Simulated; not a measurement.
Single-point calculation, with input and output: Cd

System: Cd (Fm-3m, 1 atom in the cell).
Method: DFT, PBE, plane waves, PAW, no spin polarisation.

The structure derives from a Materials Project entry. Figures and captions count atoms from 1; the log counts them from 0 in places.

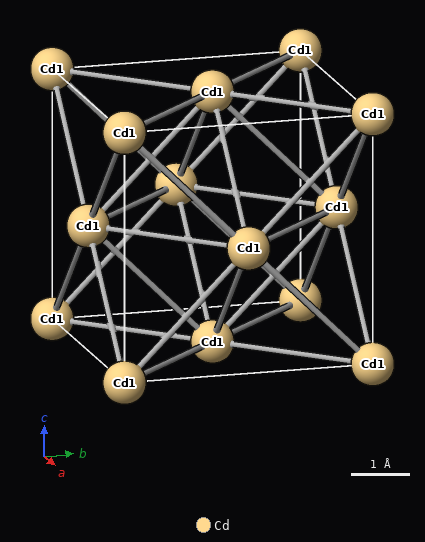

Figure 1. The input geometry (ball-and-stick view of the cell 4 times as large as that of the calculation, set on its symmetry axes, seen slightly off an axis; atoms are numbered from 1 in the order of the input). Near neighbours in the crystal (not all of them lie inside the picture): Cd has 12 Cd at 3.18 Å.

**Key numbers**

| quantity | value |
| --- | --- |
| outcome | converged |
| space group (tolerance 0.01 Å) | Fm-3m (225) |
| electrons treated | 20 |
| free energy | −8254.4464 eV |
| Fermi energy | 13.621 eV |
| gap on the k-point mesh | none (metallic) |
| pressure | 0.09 GPa |
| largest force (length of the vector) | under 0.001 eV/Å |
| hardware | 2 threads of Arm Neoverse V2, 24 GiB of memory available, shared host |
| wall time | 8.3 s (CPU time 16 s) |
| peak memory | 0.43 GiB |

Settings chosen away from the usual ones: kpoints.mp_grid.grid set to [21, 21, 21] (from [14, 14, 14]); scf.eigensolver.kind set to davidson; kpoints.mp_grid.shift set to [0.5, 0.5, 0.5]. Warnings of the run: the k-point mesh lowers the symmetry that the run can use.

**Input**
```yaml
crystal:
  lattice:
    - [0.0, 2.2499520855, 2.2499520855]
    - [2.2499520855, 0.0, 2.2499520855]
    - [2.2499520855, 2.2499520855, 0.0]
  atoms:
    - { symbol: Cd, position: [0.0, 0.0, 0.0] }
basis:
  ecutwfc: 420
kpoints:
  mp_grid: { grid: [21, 21, 21], shift: [0.5, 0.5, 0.5] }
hamiltonian:
  xc: pbe
scf:
  occupations: { method: gaussian, width: 0.1 }
  eigensolver: { kind: davidson }
output:
  forces: true
  eigenvalues: true
  stress: true
```

Launch command:
```bash
dft run input.yaml --threads 2 --pin off --max-ram 5120MiB --backend cpu --events-out ev --progress --plain --runs-dir out
```

**The program's output**
```
Warning: crystal.symmetry: narrowed to the stabiliser of the k-point mesh — unitary ops 48 → 12; excluded 36 operations that carry a point of the 21×21×21 mesh (shift [0.5, 0.5, 0.5]) off the mesh (the run samples exactly the mesh kpoints.mp_grid names, as under crystal.symmetry.detect: false, and its converged state has the mesh's symmetry, not the crystal's; ε∞, the Born charges and the force constants of a linear response (`dielectric:` by the response, `phonons.method: dfpt`) are averaged over those of the crystal's operations that the state keeps within a tolerance, where `mesh_tensors`, `unaveraged_element` or `gamma_mean_max_change_ev_ang2` stands beside them; a row that `dielectric.field_direction` solves alone is averaged likewise, with nothing beside; a Γ-centred mesh of equal divisions is mapped onto itself by every operation and keeps the whole group, as does a half-shifted one under kpoints.further_shifts: images)
Engine: dft, aarch64-unknown-linux-gnu
Pseudopotentials: kind: paw
Pseudopotential: Cd, paw, valence charge 20, recommended cutoff 420 eV (normal), Cd.paw
Functional definition: PBE
  parameter kappa = 0.804
  parameter beta = 0.06672455060314922
  exchange = pbe_x(kappa = kappa, mu = beta*pi^2/3)
  correlation = pbe_c(beta = beta)
Crystal: 1 atoms, lattice volume = 22.780 Å³
Basis set: ecut = 420 eV, 459 PW (Γ), exchange–correlation on 48×48×48 points (8 copies of the dense FFT grid, shifted against one another)
Bands: 14, of which v1, the nominal top of the filled ones, is band 10 counted from 1 (9 counted from 0)
Symmetry: 12 space group operations
k-points: 891 of 9261
Non-local potential: Cd, projectors of the file, l = 0: 3, l = 1: 2, l = 2: 2, l = 3: 1
PAW form: soft (Blöchl's): semilocal exchange-correlation on the pseudo side does not see the compensation charge
PAW one-centre angular grid: Cd, 590 points (default); XC on 64 Gauss nodes
Initial density: superposition of atomic densities (neutral atoms: chi_scale 0, normalization atom), corrected by the library's trained network
Initial wavefunctions: pseudopotential atomic-orbital guess
Functional: x = pbe(κ = 0.804, μ = 0.2195149727645171), c = pbe(β = 0.06672455060314922)
SCF iter   1: F=—  HF=-8254.446256 eV  |F-HF|=—  |Δ(HF+E_count)|=         —  Δρ=4.36e-4  dr2=2.02e-5  ethr=1.77e-3  ⟨swp⟩=8.2  Hψ=55004  notcnv=0
preconditioner: auto → none  [metal: Δε(μ)=0.008 eV  Ē_g=16.056 eV  σ=0.100 eV  W_gap=0.04  n_scr=8 (ndim 8)  ℏωp=27.0 eV  f_vac=0.000  D(μ)=0.36/eV (n_scr^D=0)  sad-step TF]
SCF iter   2: F=—  HF=-8254.446349 eV  |F-HF|=—  |Δ(HF+E_count)|=   9.22e-5  Δρ=2.79e-4  dr2=8.53e-6  ethr=1.01e-7  ⟨swp⟩=4.0  Hψ=32762  notcnv=0  defer=6
iter 3 solved again at ethr=1.54e-10 eV; its pass at ethr=4.26e-8 eV (dr2=3.09e-8 eV) is discarded
iter 3 did not close the SCF: its close was put off for the readings that it lacked (scf_convergence_deferred on its scf_iter line)
SCF iter   3: F=-8254.446366 eV  HF=-8254.446366 eV  |F-HF|=9.91e-10  |Δ(HF+E_count)|=   1.79e-5  Δρ=1.96e-5  dr2=3.35e-8  ethr=1.54e-10  ⟨swp⟩=4.0  Hψ=51837  notcnv=0
iter 4 did not close the SCF: its close was put off for the readings that it lacked (scf_convergence_deferred on its scf_iter line)
SCF iter   4: F=-8254.446366 eV  HF=-8254.446366 eV  |F-HF|=2.30e-8  |Δ(HF+E_count)|=   2.39e-8  Δρ=1.35e-5  dr2=3.03e-8  ethr=1.54e-10  ⟨swp⟩=4.0  Hψ=34283  notcnv=0
iter 5 did not close the SCF: its close was put off for the readings that it lacked (scf_convergence_deferred on its scf_iter line)
SCF iter   5: F=-8254.446366 eV  HF=-8254.446366 eV  |F-HF|=3.92e-9  |Δ(HF+E_count)|=   6.29e-9  Δρ=5.05e-6  dr2=4.77e-9  ethr=1.52e-10  ⟨swp⟩=3.0  Hψ=28728  notcnv=0
SCF iter   6: F=-8254.446366 eV  HF=-8254.446366 eV  |F-HF|=1.71e-10  |Δ(HF+E_count)|=   1.38e-9  Δρ=1.04e-6  dr2=2.06e-10  ethr=2.38e-11  ⟨swp⟩=3.0  Hψ=25536  notcnv=0  defer=2
the search or the solves at the SCF's close seem to have found levels that the self-consistency loop had missed (the run counts 1). By its estimate they hold under 1e-12 electrons; where the run keeps them, the occupations were computed again with them
SCF 1 converged in 6 iterations: F = -8254.446366 eV  dr2 = 2.06e-10
  Residual-converged pass: ⟨swp⟩=1.4  Hψ=13104  notcnv=0  max |occ|·‖R‖ = 6.6e-6 eV (tolerance 6.7e-6 eV)  dr2=2.03e-10  dr2_onsite=2.81e-11  max |Δocc| = 1.0e-11
  greatest PAW one-centre occupation: 1.000 electrons in one spin orbital (limit 2), on the Cd atom at site 0 (counted from 0), in its partial waves of l = 0
SCF converged after 6 iterations
Free energy (F): -8254.446366 eV
Harris-Foulkes:  -8254.446366 eV  (|F-HF|=1.71e-10)
Internal energy: -8254.444542 eV  (E = F + TS)
E sigma→0 (E₀):  -8254.445454 eV
Entropy (-TS):   -0.001824 eV (-1.824 meV/atom)
Fermi energy:    13.621029 eV
--- Per-component energies (eV) ---
  E_band       = -411.145913
  E_kinetic    = 504.653615
  E_local      = -3008.116237  (includes V_loc(G=0)·N_el)
  E_nonlocal   = 32.133479
  E_hartree    = 1410.375143
  E_xc         = -176.977461
  E_vxc        = -221.958454  (∫ρ·V_xc dr)
  E_paw        = -4082.211122  (= ΣΔE_a)
  E_vpaw       = -538.607570  (= ΣTr[D̂ρ^β])
  E_aug_tail   = 0.000014  (compensation charges beyond the density's cutoff)
  E_ewald      = -2934.301973
  E_smearing   = -0.001824  (= −TS)
  E_closure    = 0.000000  (closes the sum)
  Σ components = -8254.446366   (vs F -8254.446366, Δ=0.00e0)
--- Forces (eV/Å), atoms counted from 1 ---
  atom   1  Cd     0.00000000     0.00000000    -0.00000000
  max |Σ_I F_I| component: 4.11e-32 eV/Å
--- Stress (GPa, compression-positive) ---
        0.089567      -0.098965      -0.098965
       -0.098965       0.089567      -0.098965
       -0.098965      -0.098965       0.089567
  P = ⅓ Tr σ = 0.0896 GPa (0.896 kbar)
--- Band table (eV; the first three rows and the last of 891) ---
  k-point 0: bands = ["-89.2468", "-50.2836", "-50.2829", "-50.2829", "4.6298", "4.6335", "4.6335", "5.0437", "5.0437", "5.1934", "26.7128", "27.7377", "27.9153", "27.9153"]
  k-point 1: bands = ["-89.2467", "-50.2842", "-50.2834", "-50.2830", "4.6222", "4.6437", "4.6474", "5.0357", "5.0452", "5.2705", "26.4169", "27.1029", "27.6036", "28.0216"]
  k-point 2: bands = ["-89.2466", "-50.2860", "-50.2840", "-50.2833", "4.6000", "4.6690", "4.6729", "5.0260", "5.0452", "5.4692", "25.0268", "26.7507", "27.4562", "27.9639"]
  k-point 890: bands = ["-89.2448", "-50.3118", "-50.2876", "-50.2876", "4.1951", "4.6364", "4.6364", "5.3855", "5.3855", "11.4974", "12.2705", "25.6423", "25.6423", "26.0131"]
```
